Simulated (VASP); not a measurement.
# Band structure of YPt

YPt, orthorhombic, space group Pnma (No. 62), with a = 7.139 Å, b = 4.573 Å and c = 5.625 Å. The plot shows bands calculated in VASP with the PBEsol functional (5 × 7 × 6 k-points). Dots are the computed points. Zero is the Fermi level.

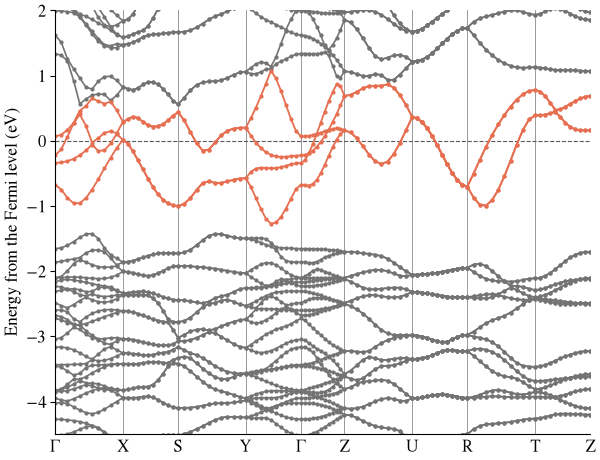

Four bands cross the Fermi level on these lines, so there is no gap. The lowest of them runs from −1.27 eV between Y and Γ (about 45 % of the way from Y) to 0.45 eV between T and Z (about 36 % of the way from T). Another, higher up, runs from −1.00 eV at S to 0.45 eV between T and Z (about 36 % of the way from T). Spin–orbit coupling is left out; with Pt in the crystal it would split and shift some of these bands, gaps included. Whether YPt takes this structure at room conditions isn't tested here.

Cost of the run (VASP, SCF and bands, PBEsol, YPt, 8 atoms, k-mesh 5×7×6, cutoff 400 eV): 85 s of wall time on 8 MPI ranks of Intel Xeon 6975P-C (Granite Rapids), shared host.
